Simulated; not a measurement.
Geometry relaxation, with input and output: NbSb2 (part 1 of 2)

System: NbSb2 (6 atoms in the cell).
Method: DFT PBEsol, scalar-relativistic, plane waves, PAW, no spin polarisation.

The structure was made by swapping elements on the sites of another compound; it need not be a known phase. It belongs to a series of runs on one base structure; here: P -> Sb on all its sites, cell and atoms relaxed.

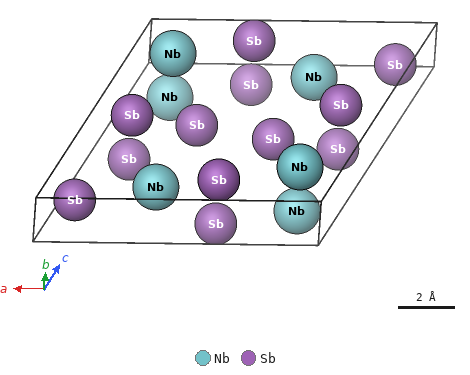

Figure 1. The starting structure (spheres-only view of the cell 2 times as large as that of the calculation, set on its symmetry axes, seen at an oblique angle). An atom can appear more than once, as a periodic image.

## Input file
```yaml
crystal:
  lattice:
    - [5.1213726768, -1.8035504872, 0.0285551989]
    - [5.1213726768, 1.8035504872, 0.0285551989]
    - [-4.2001228423, 0.0, 7.1733424026]
  atoms:
    - { symbol: Nb, position: [0.8485026486, 0.8485026486, 0.8099552604] }
    - { symbol: Nb, position: [0.1514973514, 0.1514973514, 0.1900447396] }
    - { symbol: Sb, position: [0.595278735, 0.595278735, 0.8872153317] }
    - { symbol: Sb, position: [0.404721265, 0.404721265, 0.1127846683] }
    - { symbol: Sb, position: [0.148438038, 0.148438038, 0.5356401067] }
    - { symbol: Sb, position: [0.851561962, 0.851561962, 0.4643598933] }
basis:
  ecutwfc: 420
kpoints:
  mp_grid: { grid: [10, 10, 6] }
hamiltonian:
  xc: pbesol
scf:
  occupations: { method: gaussian, width: 0.1 }
output:
  forces: true
  stress: true
  eigenvalues: true
  write_density: true
  write_potential: true
  elf: true
  volumetric_format: npy
relax:
  adjacent_minimum: "off"
  f_tol: 0.01
  max_steps: 60
  cell: { stress_tol: 0.1 }
```

Machine: 2 threads of Intel Xeon (Sapphire Rapids), 64 GiB of memory available, shared host.

Launched with:
```bash
dft run input.yaml --threads 2 --pin off --max-ram 5120MiB --backend cpu --events-out ev --progress --plain --runs-dir out
```

## Log
```
Engine: dft, x86_64-unknown-linux-gnu
Pseudopotentials: kind: paw
Pseudopotential: Nb, paw, valence charge 13, recommended cutoff 420 eV (normal), Nb.paw
Pseudopotential: Sb, paw, valence charge 15, recommended cutoff 420 eV (normal), Sb.paw
Functional definition: PBEsol
  exchange = pbesol_x
  correlation = pbesol_c
Crystal: 6 atoms, lattice volume = 132.948 Å³
Basis set: ecut = 420 eV, 2573 PW (Γ), exchange–correlation on 80×80×120 points (8 copies of the dense FFT grid, shifted against one another)
Bands: 52, of which v1, the nominal top of the filled ones, is band 43 counted from 1 (42 counted from 0)
Symmetry: 4 space group operations
Space group: C2/m (ITA 12), of the structure as read, at distance tolerance 5.1e-5 Å
k-points: 172 of 600
Non-local potential: Nb, projectors of the file, l = 0: 3, l = 1: 2, l = 2: 2, l = 3: 1
Non-local potential: Sb, projectors of the file, l = 0: 2, l = 1: 2, l = 2: 2, l = 3: 2
PAW form: soft (Blöchl's): semilocal exchange-correlation on the pseudo side does not see the compensation charge
PAW frozen core: Nb, regenerated for the run's functional, and the local potential with it (the file was generated under x = pbe(κ = 0.804, μ = 0.2195149727645171), c = pbe(β = 0.06672455060314922))
PAW frozen core: Sb, regenerated for the run's functional, and the local potential with it (the file was generated under x = pbe(κ = 0.804, μ = 0.2195149727645171), c = pbe(β = 0.06672455060314922))
PAW one-centre angular grid: Nb, 590 points (default); XC on 64 Gauss nodes
PAW one-centre angular grid: Sb, 590 points (default); XC on 64 Gauss nodes
Initial density: superposition of atomic densities (neutral atoms: chi_scale 0, normalization atom), corrected by the library's trained network
Initial wavefunctions: pseudopotential atomic-orbital guess
Functional: x = pbesol(κ = 0.804, μ = 0.12345679012345678), c = pbesol(β = 0.046)
SCF iter   1: F=—  HF=-34625.219401 eV  |F-HF|=—  |Δ(HF+E_count)|=         —  Δρ=6.24e-3  dr2=5.94e-2  ethr=1.77e-3  ⟨swp⟩=7.2  Hψ=36201  notcnv=0
preconditioner: auto → Kerker (q_TF=auto, 2.537 Å⁻¹)  [metal: Δε(μ)=0.010 eV  Ē_g=6.894 eV  σ=0.100 eV  W_gap=0.06  n_scr=34 (ndim 8)  ℏωp=17.6 eV  f_vac=0.000  D(μ)=1.01/eV (n_scr^D=2)]
SCF iter   2: F=—  HF=-34625.212864 eV  |F-HF|=—  |Δ(HF+E_count)|=   6.54e-3  Δρ=3.36e-3  dr2=1.88e-2  ethr=6.91e-5  ⟨swp⟩=1.5  Hψ=10512  notcnv=0
SCF iter   3: F=—  HF=-34625.210529 eV  |F-HF|=—  |Δ(HF+E_count)|=   2.34e-3  Δρ=4.06e-4  dr2=3.20e-4  ethr=2.18e-5  ⟨swp⟩=2.0  Hψ=9974  notcnv=0
SCF iter   4: F=—  HF=-34625.210497 eV  |F-HF|=—  |Δ(HF+E_count)|=   3.17e-5  Δρ=1.10e-4  dr2=3.98e-5  ethr=3.72e-7  ⟨swp⟩=2.0  Hψ=10761  notcnv=0
SCF iter   5: F=—  HF=-34625.210457 eV  |F-HF|=—  |Δ(HF+E_count)|=   4.02e-5  Δρ=3.86e-5  dr2=5.23e-6  ethr=4.62e-8  ⟨swp⟩=2.0  Hψ=10643  notcnv=0
SCF iter   6: F=—  HF=-34625.210456 eV  |F-HF|=—  |Δ(HF+E_count)|=   8.80e-7  Δρ=1.26e-5  dr2=4.04e-7  ethr=6.08e-9  ⟨swp⟩=2.0  Hψ=11045  notcnv=0
SCF iter   7: F=-34625.210456 eV  HF=-34625.210456 eV  |F-HF|=2.89e-8  |Δ(HF+E_count)|=   6.44e-8  Δρ=4.20e-6  dr2=3.90e-8  ethr=1.16e-10  ⟨swp⟩=14.0  Hψ=62419  notcnv=0
SCF 1 converged in 7 iterations: F = -34625.210456 eV  dr2 = 3.90e-8
  greatest PAW one-centre occupation: 0.997 electrons in one spin orbital (limit 2), on the Nb atom at site 1 (counted from 0), in its partial waves of l = 0
relax step   1: F+E_penalty+E_count = -34625.21045560 eV  Δ(F+E_penalty+E_count) = +0.000e0 eV  max|allowed force component| = 2.537e-2 eV/Å  Δτ_max = 0.0000 Å  P = +0.015 GPa  Ω = 132.948 Å³  (7 SCF iters, dr2 threshold 1.00e-7 eV, accepted)
Crystal: 6 atoms, lattice volume = 133.140 Å³
Basis set: ecut = 420 eV, 2585 PW (Γ), exchange–correlation on 80×80×120 points (8 copies of the dense FFT grid, shifted against one another)
Initial density: handed on by an earlier stage of this run
Initial wavefunctions: those handed on with the density
iter 1 solved again at ethr=2.24e-6 eV; its pass at ethr=3.10e-3 eV (dr2=1.92e-3 eV) is discarded
SCF iter   1: F=—  HF=-34625.210312 eV  |F-HF|=—  |Δ(HF+E_count)|=         —  Δρ=8.46e-4  dr2=2.21e-3  ethr=2.24e-6  ⟨swp⟩=2.4  Hψ=39173  notcnv=0
preconditioner: auto → Kerker (q_TF=auto, 2.537 Å⁻¹)  [metal: Δε(μ)=0.019 eV  Ē_g=6.864 eV  σ=0.100 eV  W_gap=0.11  n_scr=34 (ndim 8)  ℏωp=17.6 eV  f_vac=0.000  D(μ)=0.99/eV (n_scr^D=2)]
SCF iter   2: F=—  HF=-34625.210018 eV  |F-HF|=—  |Δ(HF+E_count)|=   2.94e-4  Δρ=5.16e-4  dr2=1.03e-3  ethr=2.24e-6  ⟨swp⟩=1.0  Hψ=8944  notcnv=0
SCF iter   3: F=—  HF=-34625.209776 eV  |F-HF|=—  |Δ(HF+E_count)|=   2.43e-4  Δρ=8.93e-5  dr2=4.11e-5  ethr=1.19e-6  ⟨swp⟩=2.0  Hψ=10750  notcnv=0
SCF iter   4: F=—  HF=-34625.209733 eV  |F-HF|=—  |Δ(HF+E_count)|=   4.25e-5  Δρ=3.64e-5  dr2=2.90e-6  ethr=4.78e-8  ⟨swp⟩=2.0  Hψ=11029  notcnv=0
SCF iter   5: F=—  HF=-34625.209733 eV  |F-HF|=—  |Δ(HF+E_count)|=   6.01e-7  Δρ=1.07e-5  dr2=2.69e-7  ethr=3.37e-9  ⟨swp⟩=2.0  Hψ=13173  notcnv=0
SCF iter   6: F=-34625.209732 eV  HF=-34625.209732 eV  |F-HF|=1.20e-8  |Δ(HF+E_count)|=   5.05e-8  Δρ=2.98e-6  dr2=2.12e-8  ethr=1.93e-10  ⟨swp⟩=10.3  Hψ=56316  notcnv=0
SCF 2 converged in 6 iterations: F = -34625.209732 eV  dr2 = 2.12e-8
relax step   2: F+E_penalty+E_count = -34625.20973244 eV  Δ(F+E_penalty+E_count) = +7.232e-4 eV  max|allowed force component| = 4.426e-2 eV/Å  Δτ_max = 0.0067 Å  P = -0.015 GPa  Ω = 133.140 Å³  energy of the carried Pulay correction = -5.017e-5 eV  (6 SCF iters, dr2 threshold 1.66e-7 eV, rejected (line search))
Crystal: 6 atoms, lattice volume = 133.011 Å³
Basis set: ecut = 420 eV, 2569 PW (Γ), exchange–correlation on 80×80×120 points (8 copies of the dense FFT grid, shifted against one another)
iter 1 solved again at ethr=8.09e-7 eV; its pass at ethr=3.10e-3 eV (dr2=6.96e-4 eV) is discarded
SCF iter   1: F=—  HF=-34625.211159 eV  |F-HF|=—  |Δ(HF+E_count)|=         —  Δρ=5.21e-4  dr2=8.09e-4  ethr=8.09e-7  ⟨swp⟩=2.4  Hψ=38850  notcnv=0
preconditioner: auto → Kerker (q_TF=auto, 2.537 Å⁻¹)  [metal: Δε(μ)=0.017 eV  Ē_g=6.865 eV  σ=0.100 eV  W_gap=0.10  n_scr=34 (ndim 8)  ℏωp=17.6 eV  f_vac=0.000  D(μ)=1.02/eV (n_scr^D=2)]
SCF iter   2: F=—  HF=-34625.211051 eV  |F-HF|=—  |Δ(HF+E_count)|=   1.08e-4  Δρ=3.18e-4  dr2=3.70e-4  ethr=8.09e-7  ⟨swp⟩=1.0  Hψ=8944  notcnv=0
SCF iter   3: F=—  HF=-34625.210959 eV  |F-HF|=—  |Δ(HF+E_count)|=   9.16e-5  Δρ=5.37e-5  dr2=1.60e-5  ethr=4.30e-7  ⟨swp⟩=2.0  Hψ=10825  notcnv=0
SCF iter   4: F=—  HF=-34625.210954 eV  |F-HF|=—  |Δ(HF+E_count)|=   5.24e-6  Δρ=2.29e-5  dr2=1.16e-6  ethr=1.86e-8  ⟨swp⟩=2.0  Hψ=11052  notcnv=0
SCF iter   5: F=—  HF=-34625.210921 eV  |F-HF|=—  |Δ(HF+E_count)|=   3.30e-5  Δρ=6.12e-6  dr2=8.17e-8  ethr=1.35e-9  ⟨swp⟩=2.0  Hψ=13214  notcnv=0
SCF iter   6: F=—  HF=-34625.210921 eV  |F-HF|=—  |Δ(HF+E_count)|=   1.43e-8  Δρ=1.62e-6  dr2=5.81e-9  ethr=9.51e-11  ⟨swp⟩=2.3  Hψ=11818  notcnv=0
SCF iter   7: F=—  HF=-34625.210921 eV  |F-HF|=—  |Δ(HF+E_count)|=  9.82e-10  Δρ=5.43e-7  dr2=5.29e-10  ethr=6.76e-12  ⟨swp⟩=2.0  Hψ=13234  notcnv=0
SCF iter   8: F=-34625.210921 eV  HF=-34625.210921 eV  |F-HF|=2.91e-11  |Δ(HF+E_count)|=  1.60e-10  Δρ=1.48e-7  dr2=4.96e-11  ethr=1.00e-12  ⟨swp⟩=6.5  Hψ=40659  notcnv=0
SCF 3 converged in 8 iterations: F = -34625.210921 eV  dr2 = 4.96e-11
relax step   3: F+E_penalty+E_count = -34625.21092095 eV  Δ(F+E_penalty+E_count) = -4.653e-4 eV  max|allowed force component| = 2.974e-3 eV/Å  Δτ_max = 0.0024 Å  P = +0.002 GPa  Ω = 133.011 Å³  energy of the carried Pulay correction = -1.662e-5 eV  (8 SCF iters, accepted)
Initial wavefunctions: pseudopotential atomic-orbital guess (no wavefunctions were taken with the density)
iter 1 solved again at ethr=5.87e-8 eV; its pass at ethr=3.10e-3 eV (dr2=5.05e-5 eV) is discarded
SCF iter   1: F=—  HF=-34625.210972 eV  |F-HF|=—  |Δ(HF+E_count)|=         —  Δρ=4.47e-6  dr2=1.44e-9  ethr=5.87e-8  ⟨swp⟩=4.3  Hψ=61621  notcnv=0
eigensolver tolerance schedule: the retry pair's looser diagonalisation over-reported the residual by 35027.54 of it (diagonalisation noise at 1.97 of the residual, at the tolerance the schedule requests for it); recorded, not acted on — ethr = c·dr2/N_el stays at c = 1.0e-1
preconditioner: auto → Kerker (q_TF=auto, 2.537 Å⁻¹)  [metal: Δε(μ)=0.017 eV  Ē_g=6.865 eV  σ=0.100 eV  W_gap=0.10  n_scr=34 (ndim 8)  ℏωp=17.6 eV  f_vac=0.000  D(μ)=1.01/eV (n_scr^D=2)]
SCF iter   2: F=—  HF=-34625.210936 eV  |F-HF|=—  |Δ(HF+E_count)|=   3.62e-5  Δρ=2.31e-6  dr2=4.07e-10  ethr=1.68e-12  ⟨swp⟩=3.3  Hψ=20897  notcnv=0
iter 3 did not close the SCF: its close was put off for the readings that it lacked (scf_convergence_deferred on its scf_iter line)
SCF iter   3: F=-34625.210936 eV  HF=-34625.210936 eV  |F-HF|=7.28e-12  |Δ(HF+E_count)|=   5.09e-9  Δρ=1.10e-7  dr2=1.18e-11  ethr=1.00e-12  ⟨swp⟩=1.1  Hψ=9210  notcnv=0
iter 4 did not close the SCF: its close was put off for the readings that it lacked (scf_convergence_deferred on its scf_iter line)
SCF iter   4: F=-34625.210936 eV  HF=-34625.210936 eV  |F-HF|=0.00e0  |Δ(HF+E_count)|=  1.46e-11  Δρ=4.71e-8  dr2=3.13e-12  ethr=1.00e-12  ⟨swp⟩=1.0  Hψ=8944  notcnv=0
iter 5 did not close the SCF: its close was put off for the readings that it lacked (scf_convergence_deferred on its scf_iter line)
SCF iter   5: F=-34625.210936 eV  HF=-34625.210936 eV  |F-HF|=0.00e0  |Δ(HF+E_count)|=  7.28e-12  Δρ=1.63e-8  dr2=7.22e-13  ethr=1.00e-12  ⟨swp⟩=1.0  Hψ=8944  notcnv=0
iter 6 did not close the SCF: its close was put off for the readings that it lacked (scf_convergence_deferred on its scf_iter line)
SCF iter   6: F=-34625.210936 eV  HF=-34625.210936 eV  |F-HF|=7.28e-12  |Δ(HF+E_count)|=  7.28e-12  Δρ=5.00e-9  dr2=9.19e-14  ethr=1.00e-12  ⟨swp⟩=1.0  Hψ=8944  notcnv=0
SCF iter   7: F=-34625.210936 eV  HF=-34625.210936 eV  |F-HF|=0.00e0  |Δ(HF+E_count)|=  1.46e-11  Δρ=1.56e-9  dr2=7.55e-15  ethr=1.00e-12  ⟨swp⟩=3.0  Hψ=27258  notcnv=0
SCF 4 converged in 7 iterations: F = -34625.210936 eV  dr2 = 7.55e-15
relax step   4: F+E_penalty+E_count = -34625.21093573 eV  Δ(F+E_penalty+E_count) = -1.478e-5 eV  max|allowed force component| = 2.977e-3 eV/Å  Δτ_max = 0.0000 Å  P = +0.002 GPa  Ω = 133.011 Å³  stress off target by 1.18e-2 GPa  SCF on the basis re-selected at this cell (its energy is not comparable with the rows above)  (7 SCF iters)
```

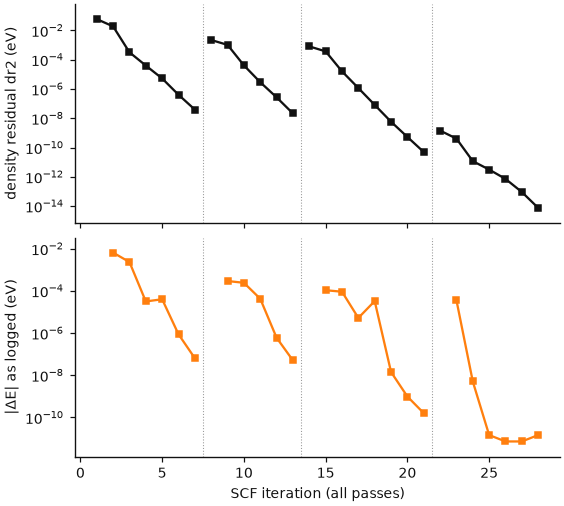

Figure 2. Convergence of the self-consistent field: density residual dr2 and size of the energy change against the SCF iteration. The dotted lines part the SCF passes of the relaxation: geometry steps, rejected trials and re-solves on a re-selected basis. The passes take 7, 6, 8 and 7 iterations.

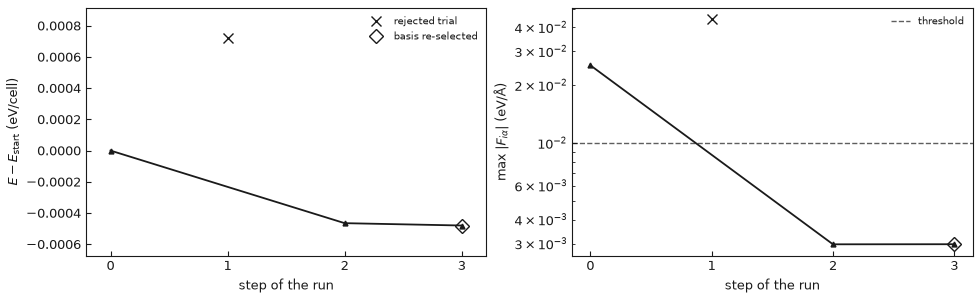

Figure 3. Progress of the relaxation, step by step (the first geometry is step 0 here and step 1 in the log). The energy falls by 0.5 meV per cell of the calculation in 2 geometry steps. The largest force component goes from 0.025 to 0.003 eV/Å. Pressure: 0.01 GPa at the start and 0.00 GPa at the end. The line search rejected the trial step at point 1 (counted from 0) and went back. No atom moves by more than 0.005 Å relative to the cell. The space group stays C2/m (No. 12). A last SCF at the same geometry on a re-selected plane-wave basis shifts the energy by next to nothing (0.0 meV per cell of the calculation). (Atoms are counted from 1 in the order of the input.)

The PBEsol cell relaxation behind this (6 atoms in its input) needed 2.6 min of wall time on 2 threads of Intel Xeon Platinum 8488C (Sapphire Rapids). The machine was shared, and the program was a development build.
